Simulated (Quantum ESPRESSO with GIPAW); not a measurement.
# Solid-state NMR of Ge3N4 by GIPAW

Aim: the magnetic shielding of every site in Ge3N4.

Calculated with Quantum ESPRESSO with GIPAW 8.0dev (patched build); DFT, PBEsol, plane-wave PAW (pslibrary 1.0.0 recipes), scalar-relativistic, GIPAW; a patched development version of the program.

## 1. The structure

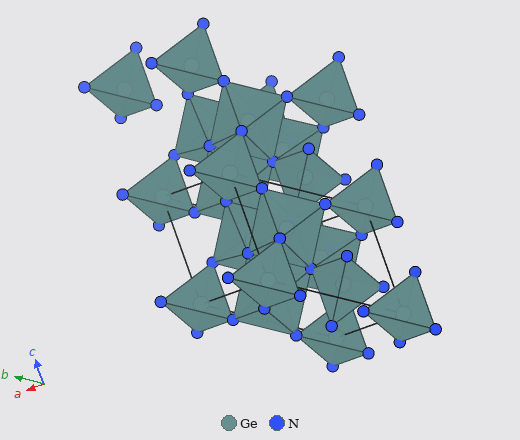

The cell as given, from a free direction (germanium teal, nitrogen blue). 1×1×2 cells are drawn. Some periodic images of atoms are drawn too.

Coordinates:

```cif
data_structure
_symmetry_space_group_name_H-M 'P 1'
_symmetry_Int_Tables_number 1
_cell_length_a 5.8754
_cell_length_b 5.8754
_cell_length_c 5.8754
_cell_angle_alpha 60.000
_cell_angle_beta 60.000
_cell_angle_gamma 60.000
_cell_volume 143.42
loop_
_atom_site_label
_atom_site_type_symbol
_atom_site_fract_x
_atom_site_fract_y
_atom_site_fract_z
_atom_site_occupancy
Ge1 Ge 0.25000 0.25000 0.25000 1
Ge2 Ge 0.00000 0.00000 0.00000 1
Ge3 Ge 0.62500 0.12500 0.62500 1
Ge4 Ge 0.62500 0.62500 0.12500 1
Ge5 Ge 0.12500 0.62500 0.62500 1
Ge6 Ge 0.62500 0.62500 0.62500 1
N7 N 0.86667 0.86667 0.39998 1
N8 N 0.38333 0.85002 0.38333 1
N9 N 0.86667 0.86667 0.86667 1
N10 N 0.85002 0.38333 0.38333 1
N11 N 0.86667 0.39998 0.86667 1
N12 N 0.38333 0.38333 0.85002 1
N13 N 0.39998 0.86667 0.86667 1
N14 N 0.38333 0.38333 0.38333 1
```

The cell is an entry of the Crystallography Open Database; it need not be the form that is stable at ambient conditions.

A relaxation of the atoms beforehand (Quantum ESPRESSO with GIPAW) moved none by more than 0.003 Å.

## 2. The SCF step

The shielding is a linear response of the occupied states, which this run provides. It is converged far beyond what an energy needs, since the response uses the wavefunctions themselves. No empty states are asked for: the response is solved without them. The mesh has a spacing of 0.22 Å⁻¹ at most. The PAW files were made with ld1.x from the pslibrary 1.0.0 recipes, with GIPAW reconstruction switched on.

File scf.in:

```
&control
  calculation = 'scf'
  prefix = 'x'
  outdir = './tmp/'
  pseudo_dir = './'
/
&system
  ibrav = 0
  nat = 14
  ntyp = 2
  ecutwfc = 55
  ecutrho = 340
  nbnd = 62
/
&electrons
  conv_thr = 1.0d-10
  mixing_beta = 0.7
  electron_maxstep = 100
/
ATOMIC_SPECIES
  Ge 72.630 Ge.pbesol-dn-kjpaw_psl.1.0.0-gipaw.UPF
  N 14.007 N.pbesol-n-kjpaw_psl.1.0.0-gipaw.UPF
CELL_PARAMETERS angstrom
  0.00000000 4.15455000 4.15455000
  4.15455000 0.00000000 4.15455000
  4.15455000 4.15455000 0.00000000
ATOMIC_POSITIONS crystal
  Ge 0.25000000 0.25000000 0.25000000
  Ge -0.00000000 0.00000000 -0.00000000
  Ge 0.62500000 0.12500000 0.62500000
  Ge 0.62500000 0.62500000 0.12500000
  Ge 0.12500000 0.62500000 0.62500000
  Ge 0.62500000 0.62500000 0.62500000
  N 0.86667228 0.86667228 0.39998317
  N 0.38332772 0.85001683 0.38332772
  N 0.86667228 0.86667228 0.86667228
  N 0.85001683 0.38332772 0.38332772
  N 0.86667228 0.39998317 0.86667228
  N 0.38332772 0.38332772 0.85001683
  N 0.39998317 0.86667228 0.86667228
  N 0.38332772 0.38332772 0.38332772
K_POINTS automatic
  6 6 6 0 0 0
```

The run is started by

```
$ mpirun -np 8 pw.x -nk 8 -in scf.in > scf.out
```

What it wrote:

```text
[...]
as large as its charge; the limit is 4.5
     Functions over the limit replaced by smooth ones with the moment of the charge, as mend_augmentation asks: 2
     This moves results (see INPUT_PW). Waves and levels in the save fit builds from 8.0dev_s219 on
     using ibrav=0 with symmetry is DISCOURAGED, use correct ibrav instead

     bravais-lattice index     =            0
     lattice parameter (alat)  =      11.1029  a.u.
     unit-cell volume          =     967.8289 (a.u.)^3
     number of atoms/cell      =           14
     number of atomic types    =            2
     number of electrons       =       124.00
     number of Kohn-Sham states=           62
     kinetic-energy cutoff     =      55.0000  Ry
     charge density cutoff     =     340.0000  Ry
     scf convergence threshold =      1.0E-10
     mixing beta               =       0.7000
     number of iterations used =            8  plain     mixing
     Exchange-correlation= SLA-PW-PSX-PSC
                           (   1   4  10   8   0   0   0)
[...]
Ge               14.00    72.63000     Ge( 1.00)
     N                 5.00    14.00700     N ( 1.00)

     48 Sym. Ops., with inversion, found (24 have fractional translation)
[...]
number of k points=    16
[...]
Dense  grid:   102659 G-vectors     FFT dimensions: (  72,  72,  72)

     Smooth grid:    53377 G-vectors     FFT dimensions: (  60,  60,  60)

     Check: negative core charge=   -0.000005

     Initial potential from superposition of free atoms

     starting charge     123.9957, renormalised to     124.0000
     Starting wfcs are   86 randomized atomic wfcs

     Self-consistent Calculation

     iteration #  1     ecut=    55.00 Ry     beta= 0.70
     Davidson diagonalization with overlap
     ethr =  1.00E-02,  avg # of iterations =  2.0

     total energy              =   -2096.12906975 Ry
     estimated scf accuracy    <       3.13612215 Ry

     iteration #  2     ecut=    55.00 Ry     beta= 0.70
     Davidson diagonalization with overlap
     ethr =  2.53E-03,  avg # of iterations =  3.1

     total energy              =   -2097.11943739 Ry
     estimated scf accuracy    <       2.59074454 Ry

     iteration #  3     ecut=    55.00 Ry     beta= 0.70
     Davidson diagonalization with overlap
     ethr =  2.09E-03,  avg # of iterations =  2.1

     total energy              =   -2097.54241881 Ry
     estimated scf accuracy    <       0.03123332 Ry

[...]
total energy              =   -2097.56534070 Ry
[...]
iteration # 12     ecut=    55.00 Ry     beta= 0.70
     Davidson diagonalization with overlap
     ethr =  2.92E-12,  avg # of iterations =  3.2

     total energy              =   -2097.56534070 Ry
     estimated scf accuracy    <          1.7E-10 Ry

     iteration # 13     ecut=    55.00 Ry     beta= 0.70
     Davidson diagonalization with overlap
     ethr =  1.38E-13,  avg # of iterations =  2.0

     End of self-consistent calculation
     [one-electron energies left out]

!    total energy              =   -2097.56534070 Ry
     total all-electron energy =    -26042.693648 Ry
     estimated scf accuracy    <          1.8E-11 Ry

     The total energy is the sum of the following terms:
     one-electron contribution =    -691.82102409 Ry
     hartree contribution      =     453.73641059 Ry
     xc contribution           =    -279.41921229 Ry
     ewald contribution        =    -834.87199324 Ry
     one-center paw contrib.   =    -745.18952167 Ry

     convergence has been achieved in  13 iterations
[...]
JOB DONE.
```

It took 44 s on 8 MPI ranks of Arm Neoverse V2, shared host; peak memory 1.6 GiB; 5.8 min of CPU time.

It converged in 13 cycles to an estimated accuracy of 2e-11 Ry, on 16 irreducible k-points.

## 3. Shieldings

A uniform field breaks periodicity, so gipaw.x applies it as a wave of small q and takes the limit. It solves for the first-order states, builds the induced current and gets the field at each nucleus by Biot–Savart; the PAW spheres add what the smooth waves miss near the nuclei. pawproj makes the reconstruction use the PAW data sets' own projectors.

File nmr.in:

```
&inputgipaw
  job = 'nmr'
  prefix = 'x'
  tmp_dir = './tmp/'
  restart_mode = 'from_scratch'
  verbosity = 'low'
  q_gipaw = 0.01
  spline_ps = .true.
  conv_threshold = 1.0d-11
  use_nmr_macroscopic_shape = .false.
  pawproj(1) = .true.
  pawproj(2) = .true.
/
```

The run is started by

```
$ mpirun -np 8 gipaw.x -in nmr.in > nmr.out
```

What it wrote:

```text
[banner, memory and clock lines left out]
[a note of our patched build left out]

     Parallelizing q-star over 1 images

     IMPORTANT: XC functional enforced from input :
     Exchange-correlation= PBESOL
                           (   1   4  10   8   0   0   0)
     Any further DFT definition will be discarded
     Please, verify this is what you really want

     In N.pbesol-n-kjpaw_psl.1.0.0-gipaw.UPF the largest augmentation function (projectors 1 and 4, L = 1) is 9.4 times
     as large as its charge; the limit is 4.5
     Functions over the limit replaced by smooth ones with the moment of the charge, as in the saved run: 2

     Check: negative core charge=   -0.000005
[...]
alpha_pv=     48.6455 eV

     spline_ps is .false., expect some extrapolation errors

     q-space interpolation up to    66.00 Rydberg

     GIPAW job: nmr
     NMR macroscopic correction: no
[...]
Computing the magnetic susceptibility     isolve=0    ethr=  0.1000E-10
     Starting from scratch
     k-point #    1 of    16      pool #  1    cpu time:       0.9
[...]
End of magnetic susceptibility calculation

     f-sum rule (1st term):
           -76.7680          0.0000          0.0000
             0.0000        -76.7680          0.0000
             0.0000          0.0000        -76.7680

     f-sum rule (2nd term):
            -0.8850          0.0000          0.0000
             0.0000         -0.8850          0.0000
             0.0000          0.0000         -0.8850

     f-sum rule (should be   -77.6338):
           -77.6531          0.0000          0.0000
             0.0000        -77.6531          0.0000
             0.0000          0.0000        -77.6531

[... susceptibilities left out ...]
     Contributions to the NMR chemical shifts: -------------------------------

     Macroscopic shape contribution in ppm:                    0.00
             0.0000          0.0000          0.0000
             0.0000          0.0000          0.0000
             0.0000          0.0000          0.0000

     Core contribution in ppm:

     Atom  1  Ge  pos: (  0.353553  0.353553  0.353553)  core sigma:        2450.56
     Atom  2  Ge  pos: (  0.000000  0.000000  0.000000)  core sigma:        2450.56
     Atom  3  Ge  pos: (  0.530330  0.883883  0.530330)  core sigma:        2450.56
     Atom  4  Ge  pos: (  0.530330  0.530330  0.883883)  core sigma:        2450.56
     Atom  5  Ge  pos: (  0.883883  0.530330  0.530330)  core sigma:        2450.56
     Atom  6  Ge  pos: (  0.883883  0.883883  0.883883)  core sigma:        2450.56
     Atom  7  N   pos: (  0.895661  0.895661  1.225660)  core sigma:         235.22
     Atom  8  N   pos: (  0.872106  0.542107  0.872106)  core sigma:         235.22
     Atom  9  N   pos: (  1.225660  1.225660  1.225660)  core sigma:         235.22
     Atom 10  N   pos: (  0.542107  0.872106  0.872106)  core sigma:         235.22
     Atom 11  N   pos: (  0.895661  1.225660  0.895661)  core sigma:         235.22
     Atom 12  N   pos: (  0.872106  0.872106  0.542107)  core sigma:         235.22
     Atom 13  N   pos: (  1.225660  0.895661  0.895661)  core sigma:         235.22
     Atom 14  N   pos: (  0.542107  0.542107  0.542107)  core sigma:         235.22

     Bare contribution in ppm:

     Atom  1  Ge  pos: (  0.353553  0.353553  0.353553)  bare sigma:          23.05
[...]
Atom  2  Ge  pos: (  0.000000  0.000000  0.000000)  bare sigma:          23.05
[...]
Atom  3  Ge  pos: (  0.530330  0.883883  0.530330)  bare sigma:          26.72
[...]
Atom  4  Ge  pos: (  0.530330  0.530330  0.883883)  bare sigma:          26.72
[...]
Atom  5  Ge  pos: (  0.883883  0.530330  0.530330)  bare sigma:          26.72
[...]
Atom  6  Ge  pos: (  0.883883  0.883883  0.883883)  bare sigma:          26.72
[...]
Atom  7  N   pos: (  0.895661  0.895661  1.225660)  bare sigma:         -45.41
[...]
Atom  8  N   pos: (  0.872106  0.542107  0.872106)  bare sigma:         -45.41
[...]
Atom  9  N   pos: (  1.225660  1.225660  1.225660)  bare sigma:         -45.41
[...]
Atom 10  N   pos: (  0.542107  0.872106  0.872106)  bare sigma:         -45.41
[...]
Atom 11  N   pos: (  0.895661  1.225660  0.895661)  bare sigma:         -45.41
[...]
Atom 12  N   pos: (  0.872106  0.872106  0.542107)  bare sigma:         -45.41
[...]
Atom 13  N   pos: (  1.225660  0.895661  0.895661)  bare sigma:         -45.41
[...]
Atom 14  N   pos: (  0.542107  0.542107  0.542107)  bare sigma:         -45.41
[...]
Diamagnetic contribution in ppm:

     Atom  1  Ge  pos: (  0.353553  0.353553  0.353553)  dia sigma:         282.34
[...]
Atom  2  Ge  pos: (  0.000000  0.000000  0.000000)  dia sigma:         282.34
[...]
Atom  3  Ge  pos: (  0.530330  0.883883  0.530330)  dia sigma:         282.90
[...]
Atom  4  Ge  pos: (  0.530330  0.530330  0.883883)  dia sigma:         282.90
[...]
Atom  7  N   pos: (  0.895661  0.895661  1.225660)  para sigma:        -139.74
[...]
Atom  8  N   pos: (  0.872106  0.542107  0.872106)  para sigma:        -139.74
[...]
Atom  9  N   pos: (  1.225660  1.225660  1.225660)  para sigma:        -139.74
[...]
Atom 10  N   pos: (  0.542107  0.872106  0.872106)  para sigma:        -139.74
[...]
Atom 11  N   pos: (  0.895661  1.225660  0.895661)  para sigma:        -139.74
[...]
Atom 12  N   pos: (  0.872106  0.872106  0.542107)  para sigma:        -139.74
[...]
Atom 13  N   pos: (  1.225660  0.895661  0.895661)  para sigma:        -139.74
[...]
Atom 14  N   pos: (  0.542107  0.542107  0.542107)  para sigma:        -139.74
[...]
Paramagnetic US occ-occ contribution in ppm:

     Atom  1  Ge  pos: (  0.353553  0.353553  0.353553)  para_oo sigma:          -8.69
[...]
Atom  2  Ge  pos: (  0.000000  0.000000  0.000000)  para_oo sigma:          -8.69
[...]
Atom  3  Ge  pos: (  0.530330  0.883883  0.530330)  para_oo sigma:          -5.57
[...]
Atom  4  Ge  pos: (  0.530330  0.530330  0.883883)  para_oo sigma:          -5.57
[...]
Atom  5  Ge  pos: (  0.883883  0.530330  0.530330)  para_oo sigma:          -5.57
[...]
Atom  6  Ge  pos: (  0.883883  0.883883  0.883883)  para_oo sigma:          -5.57
[...]
Atom  7  N   pos: (  0.895661  0.895661  1.225660)  para_oo sigma:          -0.66
[...]
Atom  8  N   pos: (  0.872106  0.542107  0.872106)  para_oo sigma:          -0.66
[...]
Atom  9  N   pos: (  1.225660  1.225660  1.225660)  para_oo sigma:          -0.66
[...]
Atom 10  N   pos: (  0.542107  0.872106  0.872106)  para_oo sigma:          -0.66
[...]
Atom 11  N   pos: (  0.895661  1.225660  0.895661)  para_oo sigma:          -0.66
[...]
Atom 12  N   pos: (  0.872106  0.872106  0.542107)  para_oo sigma:          -0.66
[...]
Atom 13  N   pos: (  1.225660  0.895661  0.895661)  para_oo sigma:          -0.66
[...]
Atom 14  N   pos: (  0.542107  0.542107  0.542107)  para_oo sigma:          -0.66
[...]
Paramagnetic US L_R Q_R contribution in ppm:

     Atom  1  Ge  pos: (  0.353553  0.353553  0.353553)  para_lq sigma:       -1211.03
[...]
Atom  2  Ge  pos: (  0.000000  0.000000  0.000000)  para_lq sigma:       -1211.03
[...]
Atom  3  Ge  pos: (  0.530330  0.883883  0.530330)  para_lq sigma:       -1178.85
[...]
Atom  4  Ge  pos: (  0.530330  0.530330  0.883883)  para_lq sigma:       -1178.85
[...]
Atom  5  Ge  pos: (  0.883883  0.530330  0.530330)  para_lq sigma:       -1178.85
[...]
Atom  6  Ge  pos: (  0.883883  0.883883  0.883883)  para_lq sigma:       -1178.85
[...]
Atom  7  N   pos: (  0.895661  0.895661  1.225660)  para_lq sigma:         -56.39
[...]
Atom  8  N   pos: (  0.872106  0.542107  0.872106)  para_lq sigma:         -56.39
[...]
Atom  9  N   pos: (  1.225660  1.225660  1.225660)  para_lq sigma:         -56.39
[...]
Atom 10  N   pos: (  0.542107  0.872106  0.872106)  para_lq sigma:         -56.39
[...]
Atom 11  N   pos: (  0.895661  1.225660  0.895661)  para_lq sigma:         -56.39
[...]
Atom 12  N   pos: (  0.872106  0.872106  0.542107)  para_lq sigma:         -56.39
[...]
Atom 13  N   pos: (  1.225660  0.895661  0.895661)  para_lq sigma:         -56.39
[...]
Atom 14  N   pos: (  0.542107  0.542107  0.542107)  para_lq sigma:         -56.39
[...]
Total NMR chemical shifts in ppm: ---------------------------------------
     (adopting the Simpson convention for anisotropy and asymmetry)-----------

     Atom  1  Ge  pos: (  0.353553  0.353553  0.353553)  Total sigma:        1310.04
          1310.0404          0.0000         -0.0000
            -0.0000       1310.0404          0.0000
             0.0000          0.0000       1310.0404

     Ge      1    anisotropy:     -0.00    eta:    0.0000
[...]
Atom  2  Ge  pos: (  0.000000  0.000000  0.000000)  Total sigma:        1310.04
[... its tensor is left out ...]
     Atom  3  Ge  pos: (  0.530330  0.883883  0.530330)  Total sigma:        1580.93
          1580.9317        -25.8253         25.8253
           -25.8253       1580.9317        -25.8253
            25.8253        -25.8253       1580.9317

     Ge      3    anisotropy:     77.48    eta:    0.0000
[...]
Atom  4  Ge  pos: (  0.530330  0.530330  0.883883)  Total sigma:        1580.93
[... its tensor is left out ...]
     Atom  5  Ge  pos: (  0.883883  0.530330  0.530330)  Total sigma:        1580.93
[... its tensor is left out ...]
     Atom  6  Ge  pos: (  0.883883  0.883883  0.883883)  Total sigma:        1580.93
[... its tensor is left out ...]
     Atom  7  N   pos: (  0.895661  0.895661  1.225660)  Total sigma:          -0.68
            -0.6823          2.2535         -2.2535
             2.2535         -0.6823         -2.2535
            -2.2535         -2.2535         -0.6823

     N       7    anisotropy:      6.76    eta:    0.0000
[...]
Atom  8  N   pos: (  0.872106  0.542107  0.872106)  Total sigma:          -0.68
[... its tensor is left out ...]
     Atom  9  N   pos: (  1.225660  1.225660  1.225660)  Total sigma:          -0.68
[... its tensor is left out ...]
     Atom 10  N   pos: (  0.542107  0.872106  0.872106)  Total sigma:          -0.68
[... its tensor is left out ...]
     Atom 11  N   pos: (  0.895661  1.225660  0.895661)  Total sigma:          -0.68
[... its tensor is left out ...]
     Atom 12  N   pos: (  0.872106  0.872106  0.542107)  Total sigma:          -0.68
[... its tensor is left out ...]
     Atom 13  N   pos: (  1.225660  0.895661  0.895661)  Total sigma:          -0.68
[... its tensor is left out ...]
     Atom 14  N   pos: (  0.542107  0.542107  0.542107)  Total sigma:          -0.68
[... its tensor is left out ...]
```

Wall time 15 min (8 MPI ranks); peak memory 1.2 GiB.

The f-sum rule is met to 0.019 of 77.6 (0.02 %). Converged shieldings require that this miss be small, but a small miss does not prove them. This build smooths some augmentation functions of the files as it reads them, which, it says, moves results; by how much was not measured here.

From the symmetric part of each tensor, with principal values σ11 ≤ σ22 ≤ σ33: σ_iso is their mean, the span is σ33 − σ11 and the skew 3(σ_iso − σ22)/span. (gipaw.x prints an anisotropy in another convention.)

| site | atom no. | atoms in cell | σ_iso (ppm) | span (ppm) | skew |
| --- | --- | --- | --- | --- | --- |
| Ge(1) | 1 | 2 | 1310 | 0 | - |
| Ge(2) | 3 | 4 | 1581 | 77 | 1.00 |
| N | 7 | 8 | -0.7 | 6.8 | 1.00 |

The macroscopic shape term is switched off. For a spherical sample the valence susceptibility of this run would add about 9 ppm to every site, a rough estimate, since the susceptibility converges slowly and lacks part of the PAW terms. Differences within the crystal don't depend on it, but shieldings of different compounds can't be compared to better than a few ppm without it.

Ge(1) sits on cubic site symmetry, where the tensor must be isotropic. An axis of order three or more runs through Ge(2) and N, so two principal values coincide and the skew is ±1. In this run the largest span is that of Ge(2) (site symmetry -3m), with principal values 1555, 1555 and 1633 ppm.

How the isotropic values are made up (ppm). The core part is that of the free atom's core; bare is the current of the smooth valence states; the last two are what the PAW spheres add to the diamagnetic and the paramagnetic current:

| site | core | bare | reconstruction, dia | reconstruction, para |
| --- | --- | --- | --- | --- |
| Ge(1) | 2450.6 | 23.1 | 282.3 | -1445.9 |
| Ge(2) | 2450.6 | 26.7 | 282.9 | -1179.2 |
| N | 235.2 | -45.4 | 6.3 | -196.8 |

73Ge also has a quadrupolar coupling here. It is not given: on PAW files the efg job of this gipaw.x leaves out the augmentation charge of neighbouring atoms and can miss by tens of per cent.

## 4. NMR parameters by site

Covalently bonded atoms count as neighbours within 1.18 times the sum of their radii. Otherwise a cation's neighbours lie within 1.2 times its shortest bond (1.3 for large cations, each anion's radius taken off where they differ), and an anion's are the cations that count it.

| site | atom no. | atoms in cell | surroundings | bonds (Å) | σ_iso (ppm) |
| --- | --- | --- | --- | --- | --- |
| Ge(1) | 1 | 2 | GeN4 | 1.919 | 1310 |
| Ge(2) | 3 | 4 | GeN6 | 2.010 | 1581 |
| N | 7 | 8 | bound to Ge4 | 1.92 to 2.01 | -0.7 |

By surroundings the Ge shieldings are 4-coordinate: 1310; 6-coordinate: 1581 ppm.

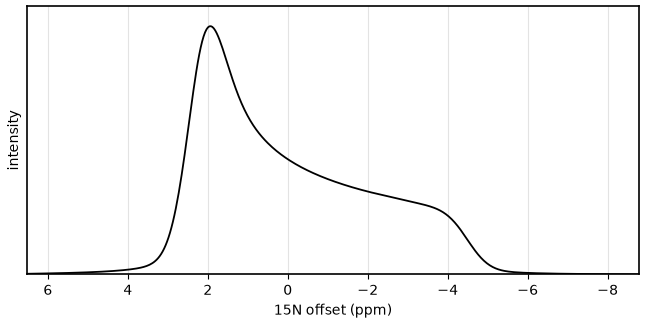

Simulated spectrum: 15N static powder, 9.4 T (40.6 MHz), lines broadened by 1 ppm; the axis counts ppm from the isotropic position of N, as −Δσ; rigid lattice, with dipolar and J couplings left out. Most prominent maxima (ppm: height): 1.9: 1.00.

## 5. Outcome

```json
{
  "15N shielding without shape term": "-0.7 ppm",
  "73Ge shielding without shape term": "1310, 1581 ppm"
}
```

What this shows: 15N has one site (bound to Ge4), with isotropic shielding -0.7 ppm (shape term left out). A shift needs a reference, δ = σ_ref − σ, fixed on measured compounds; for 15N of this kind at this level too few were at hand, or they scattered too widely about a line, so none is given. No sound run at another cutoff or mesh is at hand, so convergence rests on the f-sum rule and on experience with these files. This build of gipaw.x prints that it is not audited and that its numbers are no references by themselves. It also reports spline_ps as false although the input sets it; why was not traced.

[Banner, clock, file and message-heading lines were taken out of the pw.x and gipaw.x logs.]

[Logs are printed without paths, hosts, clocks, repeated set-up lines and the standing remarks that a program may print on its own settings, such as how far it seeks lower states.]

[Hosts, paths, dates, database ids (printed as entryN), source tags and the programs' standing remarks are cut or masked in the printed files.]

[Where no reference line passes its bar on scatter, no shift is given, so a measured shift of this compound may stand uncompared.]
